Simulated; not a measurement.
# How CaF₂ refracts light

Fluorite (CaF₂) in the cubic space group Fm3̄m, a = 5.462 Å. The response was computed with LDA, from independent transitions between the bands, on a mesh of 10 × 10 × 10 k-points with the bands interpolated in between, with Gaussian lines of 0.17 eV full width. The curves follow from the dielectric function.

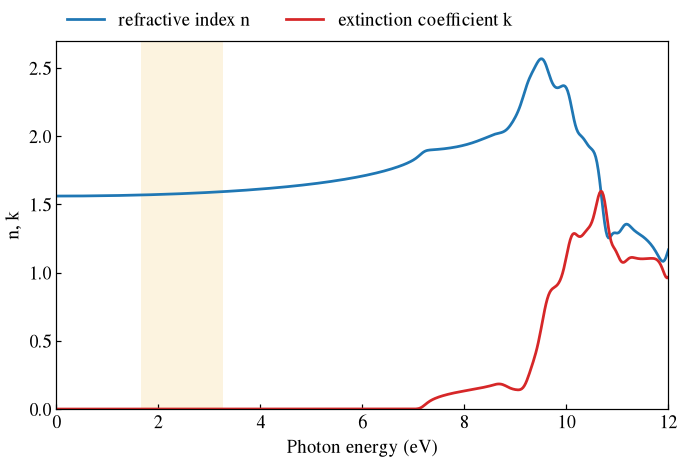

Far below the gap n is 1.56, and at 3 eV it has grown to 1.59. The smallest vertical gap is 7.18 eV. n is largest at 9.5 eV, with 2.57. k, which sets how fast the wave dies away, is largest at 10.7 eV (1.60). Visible light is shaded. All of it lies below the calculated gap, so a perfect crystal would be colourless at this level.

Excitons, which would raise the index near the gap, are left out. Local fields are left out too. The smallest gap of all, 6.92 eV, is indirect; the weak absorption that sets in there needs phonons and is missing here. LDA as a rule gives too small a gap, and with it too large a refractive index.

The run (SCF, optical response and bands, LDA, CaF2, 3 atoms, k-mesh 7×7×7, cutoff 420 eV, dense mesh 10×10×10) took 6.8 s on 4 threads of Arm Neoverse V2, shared host.
